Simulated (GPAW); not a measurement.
# WO3 (Pm-3m): G0W0 with GPAW, start to end

How does a plane-wave GW calculation on WO3 (Pm-3m) run from the first input to the gap?

Calculated with GPAW 26.7.0; LDA and many-body steps on it, plane waves.

### 1. The starting structure

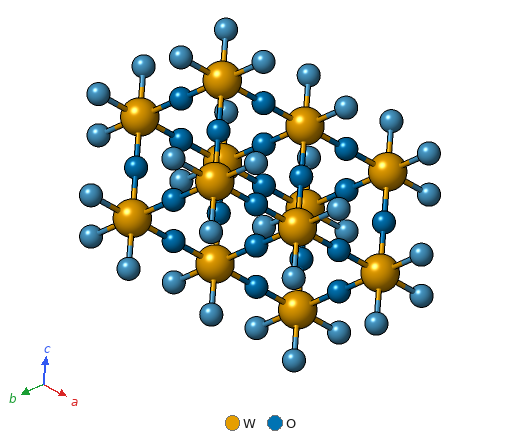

Start, viewed from a free direction; tungsten orange, oxygen blue. 2×1×1 cells are drawn. Some periodic images of atoms are drawn too.

As a file:

```cif
data_structure
_symmetry_space_group_name_H-M 'P 1'
_symmetry_Int_Tables_number 1
_cell_length_a 3.8062
_cell_length_b 3.8062
_cell_length_c 3.8062
_cell_angle_alpha 90.000
_cell_angle_beta 90.000
_cell_angle_gamma 90.000
_cell_volume 55.14
loop_
_atom_site_label
_atom_site_type_symbol
_atom_site_fract_x
_atom_site_fract_y
_atom_site_fract_z
_atom_site_occupancy
W1 W 0.00000 0.00000 0.00000 1
O2 O 0.00000 0.00000 0.50000 1
O3 O 0.00000 0.50000 0.00000 1
O4 O 0.50000 0.00000 0.00000 1
```

The cell and positions are those that the Materials Project relaxed with its own functionals (PBE, PBE+U or r2SCAN), kept fixed. Spin-orbit coupling is left out unless a step names it.

### 2. Ground state

This step: GPAW 26.7.0; DFT, LDA, plane waves, PAW.

The ground-state density comes first.

File run.py:

```python
import json
import numpy as np
from gpaw.mpi import world
from ase import Atoms
from gpaw import GPAW, PW, FermiDirac

atoms = Atoms(['W', 'O', 'O', 'O'],
    cell=[[3.8062047500, 0.0000000000, 0.0000000000],
      [0.0000000000, 3.8062047500, 0.0000000000],
      [0.0000000000, 0.0000000000, 3.8062047500]],
    scaled_positions=[[0.0000000000, 0.0000000000, 0.0000000000],
      [0.0000000000, 0.0000000000, 0.5000000000],
      [0.0000000000, 0.5000000000, 0.0000000000],
      [0.5000000000, 0.0000000000, 0.0000000000]],
    pbc=(True, True, True))
calc = GPAW(mode=PW(600),
    xc='LDA',
    kpts={'size': (6, 6, 6), 'gamma': True},
    occupations=FermiDirac(0.001),
    nbands=-8,
    convergence={'density': 1e-6, 'bands': -3},
    maxiter=100,
    txt='gs.txt')
atoms.calc = calc
res = {'energy': atoms.get_potential_energy()}
kpts = calc.get_ibz_k_points()
res['kpts'] = kpts
res['eigenvalues'] = [calc.get_eigenvalues(kpt=k) for k in range(len(kpts))]
res['n_electrons'] = calc.get_number_of_electrons()
calc.write('gs.gpw')

if world.rank == 0:
    with open('result.json', 'w') as f:
        json.dump(res, f, default=lambda x: x.tolist())
```

Command:

```
$ mpirun -n 4 gpaw python run.py
```

Numbers of over 12 decimals in the logs are rounded to 6 here.

The program printed:

```text
__  _  _
 | _ |_)|_||  |
 |__||  | ||/\| - 26.7.0

Input parameters:
  mode=PW(ecut=600.0),
  convergence={'density': 1e-06, 'bands': -3},
  kpts=MonkhorstPack(size=(6, 6, 6), gamma=True),
  maxiter=100,
  nbands=-8,
  occupations=Occupations(name='fermi-dirac', width=0.001, fixmagmom=False),
  xc=XC(name='LDA')
  [... matrices ...]
Diagonalizing LCAO Hamiltonian
Converting LCAO to pw mode
   .--------.
  /|        |
 * |        |
 | |        |
 | |        |
 O .--------.
 |O        /
 W---O----*

Atoms  # Å, Bohr magnetons
|   | symbol |        x |        y |        z |    initial magnetic moments |
| 0 |      W | 0.000000 | 0.000000 | 0.000000 | ( 0.0000,  0.0000,  0.0000) |
| 1 |      O | 0.000000 | 0.000000 | 1.903102 | ( 0.0000,  0.0000,  0.0000) |
| 2 |      O | 0.000000 | 1.903102 | 0.000000 | ( 0.0000,  0.0000,  0.0000) |
| 3 |      O | 1.903102 | 0.000000 | 0.000000 | ( 0.0000,  0.0000,  0.0000) |

Unit cell  # Å
| periodic |        x |        y |        z |  lengths |    angles |
|      yes | 3.806205 | 0.000000 | 0.000000 | 3.806205 | 90.000000 |
|      yes | 0.000000 | 3.806205 | 0.000000 | 3.806205 | 90.000000 |
|      yes | 0.000000 | 0.000000 | 3.806205 | 3.806205 | 90.000000 |

Number of symmetries: 48
Symmetry operations  # r_c * U_cc + t_c -> r_c
|    | kind |            matrix            |
|  0 |  E   |  1, 0, 0,  0, 1, 0,  0, 0, 1 |
|  1 |  σ   |  1, 0, 0,  0, 1, 0,  0, 0,-1 |
|  2 |  σ   |  1, 0, 0,  0, 0, 1,  0, 1, 0 |
|  3 |  C4  |  1, 0, 0,  0, 0, 1,  0,-1, 0 |
|  4 |  C4  |  1, 0, 0,  0, 0,-1,  0, 1, 0 |
|  5 |  σ   |  1, 0, 0,  0, 0,-1,  0,-1, 0 |
|  6 |  σ   |  1, 0, 0,  0,-1, 0,  0, 0, 1 |
|  7 |  C2  |  1, 0, 0,  0,-1, 0,  0, 0,-1 |
|  8 |  σ   |  0, 1, 0,  1, 0, 0,  0, 0, 1 |
|  9 |  C2  |  0, 1, 0,  1, 0, 0,  0, 0,-1 |
| 10 |  C3  |  0, 1, 0,  0, 0, 1,  1, 0, 0 |
| 11 |  S6  |  0, 1, 0,  0, 0, 1, -1, 0, 0 |
| 12 |  S6  |  0, 1, 0,  0, 0,-1,  1, 0, 0 |
| 13 |  C3  |  0, 1, 0,  0, 0,-1, -1, 0, 0 |
| 14 |  C4  |  0, 1, 0, -1, 0, 0,  0, 0, 1 |
| 15 |  S4  |  0, 1, 0, -1, 0, 0,  0, 0,-1 |
| 16 |  C3  |  0, 0, 1,  1, 0, 0,  0, 1, 0 |
| 17 |  S6  |  0, 0, 1,  1, 0, 0,  0,-1, 0 |
| 18 |  σ   |  0, 0, 1,  0, 1, 0,  1, 0, 0 |
| 19 |  C4  |  0, 0, 1,  0, 1, 0, -1, 0, 0 |
| 20 |  C2  |  0, 0, 1,  0,-1, 0,  1, 0, 0 |
| 21 |  S4  |  0, 0, 1,  0,-1, 0, -1, 0, 0 |
| 22 |  S6  |  0, 0, 1, -1, 0, 0,  0, 1, 0 |
| 23 |  C3  |  0, 0, 1, -1, 0, 0,  0,-1, 0 |
| 24 |  S6  |  0, 0,-1,  1, 0, 0,  0, 1, 0 |
| 25 |  C3  |  0, 0,-1,  1, 0, 0,  0,-1, 0 |
| 26 |  C4  |  0, 0,-1,  0, 1, 0,  1, 0, 0 |
| 27 |  σ   |  0, 0,-1,  0, 1, 0, -1, 0, 0 |
| 28 |  S4  |  0, 0,-1,  0,-1, 0,  1, 0, 0 |
| 29 |  C2  |  0, 0,-1,  0,-1, 0, -1, 0, 0 |
| 30 |  C3  |  0, 0,-1, -1, 0, 0,  0, 1, 0 |
| 31 |  S6  |  0, 0,-1, -1, 0, 0,  0,-1, 0 |
| 32 |  C4  |  0,-1, 0,  1, 0, 0,  0, 0, 1 |
| 33 |  S4  |  0,-1, 0,  1, 0, 0,  0, 0,-1 |
| 34 |  S6  |  0,-1, 0,  0, 0, 1,  1, 0, 0 |
| 35 |  C3  |  0,-1, 0,  0, 0, 1, -1, 0, 0 |
| 36 |  C3  |  0,-1, 0,  0, 0,-1,  1, 0, 0 |
| 37 |  S6  |  0,-1, 0,  0, 0,-1, -1, 0, 0 |
| 38 |  σ   |  0,-1, 0, -1, 0, 0,  0, 0, 1 |
| 39 |  C2  |  0,-1, 0, -1, 0, 0,  0, 0,-1 |
| 40 |  σ   | -1, 0, 0,  0, 1, 0,  0, 0, 1 |
| 41 |  C2  | -1, 0, 0,  0, 1, 0,  0, 0,-1 |
| 42 |  C2  | -1, 0, 0,  0, 0, 1,  0, 1, 0 |
| 43 |  S4  | -1, 0, 0,  0, 0, 1,  0,-1, 0 |
| 44 |  S4  | -1, 0, 0,  0, 0,-1,  0, 1, 0 |
| 45 |  C2  | -1, 0, 0,  0, 0,-1,  0,-1, 0 |
| 46 |  C2  | -1, 0, 0,  0,-1, 0,  0, 0, 1 |
| 47 |  i   | -1, 0, 0,  0,-1, 0,  0, 0,-1 |

BZ-sampling:
  Number of BZ points: 216
  Number of IBZ points: 20

  Monkhorst-Pack size: [6, 6, 6]
  Monkhorst-Pack shift: [0.083333, 0.083333, 0.083333]

K-points  # in reciprocal-cell coordinates
|     |                                coordinates |     weight |
|   0 | (  0.00000000,   0.00000000,   0.00000000) | 0.00462963 |
|   1 | (  0.16666667,   0.00000000,   0.00000000) | 0.02777778 |
|   2 | (  0.16666667,   0.16666667,   0.00000000) | 0.05555556 |
|   3 | (  0.16666667,   0.16666667,   0.16666667) | 0.03703704 |
|   4 | (  0.33333333,   0.00000000,   0.00000000) | 0.02777778 |
|   5 | (  0.33333333,   0.16666667,   0.00000000) | 0.11111111 |
|   6 | (  0.33333333,   0.16666667,   0.16666667) | 0.11111111 |
|   7 | (  0.33333333,   0.33333333,   0.00000000) | 0.05555556 |
|   8 | (  0.33333333,   0.33333333,   0.16666667) | 0.11111111 |
|   9 | (  0.33333333,   0.33333333,   0.33333333) | 0.03703704 |
| ... |                                            |            |
|  19 | (  0.50000000,   0.50000000,   0.50000000) | 0.00462963 |

Plane wave coefficients: 1856
Cutoff: 600.0 eV

Spin-components: 1 (collinear spins)
Bands:           24
Projectors:      21
Spin-degeneracy: 2
Datatype:        complex128

  Storage: CPU
  Wave functions: 14_123_520 bytes (3_530_880 per core)
  Projectors: 14_123_520 bytes (3_530_880 per core)
  [... matrices ...]
Parallelization:
  kpt:    4
  domain: 1
  band:   1

Density:
  Valence electrons: 32.0
  Components: 1
  Grid points: [24 24 24]
  Charge: 0.0  # |e|

Potential:
  Grid points: [24 24 24]

species:
  W:
    name:    Tungsten
    Z:       74.0
    valence: 14
    core:    60
    charge:  0.0  # [|e|]
    compensation charges:
      type: gauss
      rc: 0.40  # [Å]
      lmax: 2
    cutoffs:
      filter: 2.36  # [Å]
      core: 3.02  # [Å]
    projectors
    | kind |    occ | energy [eV] | rcut [Å] |
    |   5s |  2.000 |     -79.053 |    1.344 |
    |   6s |  2.000 |      -5.886 |    1.344 |
    |   5p |  6.000 |     -43.417 |    1.355 |
    |   6p |  0.000 |      -1.469 |    1.355 |
    |   5d |  4.000 |      -4.693 |    1.228 |
    |    d |        |      22.518 |    1.228 |

    Using partial waves for W as LCAO basis

  O:
    name:    Oxygen
    Z:       8.0
    valence: 6
    core:    2
    charge:  0.0  # [|e|]
    compensation charges:
      type: gauss
      rc: 0.21  # [Å]
      lmax: 2
    cutoffs:
      filter: 1.17  # [Å]
      core: 0.83  # [Å]
    projectors
    | kind |    occ | energy [eV] | rcut [Å] |
    |   2s |  2.000 |     -23.752 |    0.688 |
    |   2p |  4.000 |      -9.195 |    0.598 |
    |    s |        |       3.459 |    0.688 |
    |    p |        |      18.016 |    0.598 |
    |    d |        |       0.000 |    0.619 |

    Using partial waves for O as LCAO basis

Reference energy: -444599.830419  # eV

eigensolver:
  PPCG
  Converge bands: -3
  niter=2

density mixing:
  MSR1-Mixer
  Pratt-step length: 0.05
  Maximum mixing coefficient: 0.75
  Old densities: 10
  SVD Regularization: 0.005
  Good broyden scale: 1.0
  Trust region scale: 1.0
  Backstep threshold: 4.0
  History deletion threshold: 6.0
  Fourier metric: weight=20.0, sigma=0.015

occupation numbers:
  Fermi-Dirac:
    width: 0.0010  # eV

poisson solver:
  ecut: 4800.0  # eV

xc functional:
  name: None

Initialization done in: 1.673 s

convergence criteria:
- Maximum integral of absolute [dens]ity change: 1e-06 electrons / valence electron
- Maximum [total energy] change in last 3 cyles: 0.0005 eV / valence electron
- Maximum integral of absolute [eigenst]ate change: 4e-08 eV^2 / valence electron
maximum number of iterations: 100

SCF iterations
|iter     |     time |      energy | eigst |  dens |
|iter:   1|  |  -45.605731 | +0.45 |       |
|iter:   2|  |  -43.625606 | -0.57 | -0.77 |
|iter:   3|  |  -39.447195 | -0.14 | -0.83 |
|iter:   4|  |  -39.297042 | -1.41 | -1.38 |
|iter:   5|  |  -39.238678 | -1.94 | -1.61 |
|iter:   6|  |  -39.229023 | -3.20 | -2.13 |
|iter:   7|  |  -39.228221c| -2.26 | -2.74 |
|iter:   8|  |  -39.228210c| -4.67 | -3.47 |
|iter:   9|  |  -39.228207c| -3.01 | -3.85 |
|iter:  10|  |  -39.228207c| -5.62 | -4.91 |
|iter:  11|  |  -39.228207c| -8.14c| -5.75 |
|iter:  12|  |  -39.228207c| -9.38c| -6.47c|

Converged in 12 steps
SCF loop duration: 5.154 s (0.430 s/step)
Energy contributions relative to reference atoms: (reference = -444599.830419)
  [... matrices ...]
Energy contributions:
  Kinetic:          19.066952
  Coulomb:         -27.396626
  Zero:              0.419604
  External:          0.000000
  Xc:              -31.318137
  Entropy:          -0.000000
  Spinorbit:         0.000000
  ----------------------------
  Free energy:     -39.228207
  Extrapolated:    -39.228207

dipole moment: (-35.706019, -35.706019, -35.706019)  # |e|*Ang

Fermi level: 2.822
Eigenvalues  # (at kpt = [0.000, 0.000, 0.000])
| band index |      eig [eV] | occ [0-2] |
|          0 |       -71.860 |     2.000 |
|        ... |               |           |
|          8 |        -0.385 |     2.000 |
|          9 |        -0.385 |     2.000 |
|         10 |         1.574 |     2.000 |
|         11 |         1.574 |     2.000 |
|         12 |         1.574 |     2.000 |
|         13 |         1.694 |     2.000 |
|         14 |         1.694 |     2.000 |
|         15 |         1.694 |     2.000 |
|         16 |         3.262 |     0.000 |
|         17 |         3.262 |     0.000 |
|         18 |         3.262 |     0.000 |
|         19 |         8.383 |     0.000 |
|         20 |         8.383 |     0.000 |
|         21 |         9.229 |     0.000 |
|         22 |        16.900 |     0.000 |
|         23 |        19.268 |     0.000 |

Gap: 0.495 eV
Transition (v -> c):
  (s=0, k=19, n=15, [0.50, 0.50, 0.50]) -> (s=0, k=0, n=16, [0.00, 0.00, 0.00])
Direct/indirect transitions are different
Direct gap: 1.568 eV
Transition at: (s=0, k=0, n=15, [0.00, 0.00, 0.00])
# Writing to gs.gpw (mode='')
  [... matrices ...]
```

It took 8.5 s on 4 MPI ranks of Arm Neoverse V1, shared host; peak memory 0.7 GiB; 34 s of CPU time.

This step gave:

```
total energy               : -39.23 eV
gap                        : 0.4947 eV
k of the valence top       : 0.5, 0.5, 0.5
k of the conduction bottom : 0, 0, 0
least direct gap           : 1.568 eV
```

The gap is indirect, with the least direct gap 1.07 eV higher.

### 3. Empty states on the mesh, 4×4×4 mesh, 135 bands

The sums over transitions need many empty states on a uniform mesh; this step solves for them.

File run.py:

```python
import json
import numpy as np
from gpaw.mpi import world
from gpaw import GPAW

calc = GPAW('gs.gpw').fixed_density(kpts={'size': (4, 4, 4), 'gamma': True},
    parallel={'domain': 1, 'band': 1},
    txt='nscf.txt')
calc.diagonalize_full_hamiltonian(nbands=135)
calc.write('full.gpw', mode='all')
res = {}
kpts = calc.get_ibz_k_points()
res['kpts'] = kpts
res['eigenvalues'] = [calc.get_eigenvalues(kpt=k) for k in range(len(kpts))]
res['n_electrons'] = calc.get_number_of_electrons()

if world.rank == 0:
    with open('result.json', 'w') as f:
        json.dump(res, f, default=lambda x: x.tolist())
```

Command:

```
$ mpirun -n 4 gpaw python run.py
```

The program printed:

```text
Diagonalizing LCAO Hamiltonian
Converting LCAO to pw mode
convergence criteria:
- Maximum integral of absolute [eigenst]ate change: 4e-08 eV^2 / valence electron
maximum number of iterations: 100

SCF iterations
|iter     |     time |      energy | eigst |  dens |
|iter:   1|  |             | +0.66 |       |
|iter:   2|  |             | -0.72 |       |
|iter:   3|  |             | -1.68 |       |
|iter:   4|  |             | -3.45 |       |
|iter:   5|  |             | -5.02 |       |
|iter:   6|  |             | -6.46 |       |
|iter:   7|  |             | -7.54c|       |
SCF steps: 7
  __  _  _
 | _ |_)|_||  |
 |__||  | ||/\| - 26.7.0

Input parameters:
  mode=PW(ecut=600.0),
  convergence={'density': 1e-06, 'bands': -3},
  gpts=array([24, 24, 24]),
  kpts=MonkhorstPack(size=(4, 4, 4), gamma=True),
  maxiter=100,
  nbands=24,
  occupations=Occupations(name='fermi-dirac', width=0.001, fixmagmom=False),
  parallel={'domain': 1, 'band': 1},
  xc=XC(name='LDA')
Matrix size: 1839x1839
# Writing to full.gpw (mode='all')
  [... matrices ...]

timing:  # [seconds]
  Total: 17.889  # ━━━━━━━━━━━━━━━━━━━━━━━━━━━━━━━━━━━━━━━━━━━━━━━━━━━━━━━━━━
```

Run time: 23 s. Hardware: 4 MPI ranks; peak memory 1.8 GiB; 92 s of CPU time.

Numbers from this step:

```
gap                                                           : 0.4947 eV
k of the valence top                                          : 0.5, 0.5, 0.5
k of the conduction bottom                                    : 0, 0, 0
least direct gap                                              : 1.568 eV
k points computed                                             : 10
lowest point of the top converged band, above the valence top : 87.0131 eV
```

On this mesh the gap is 0.495 eV.

(Continued in part 2 of 2.)

[Paths, hosts, dates, memory and timing lines, banners, echoed tables and standing remarks are left out of the program output.]

[Logs are printed without paths, hosts, clocks, repeated set-up lines and the standing remarks that a program may print on its own settings, such as how far it seeks lower states.]

[Runs of the session that timed out or met a known fault of the program may be left out.]

[Hosts, paths, dates, database ids (printed as entryN), source tags and the programs' standing remarks are cut or masked in the printed files.]
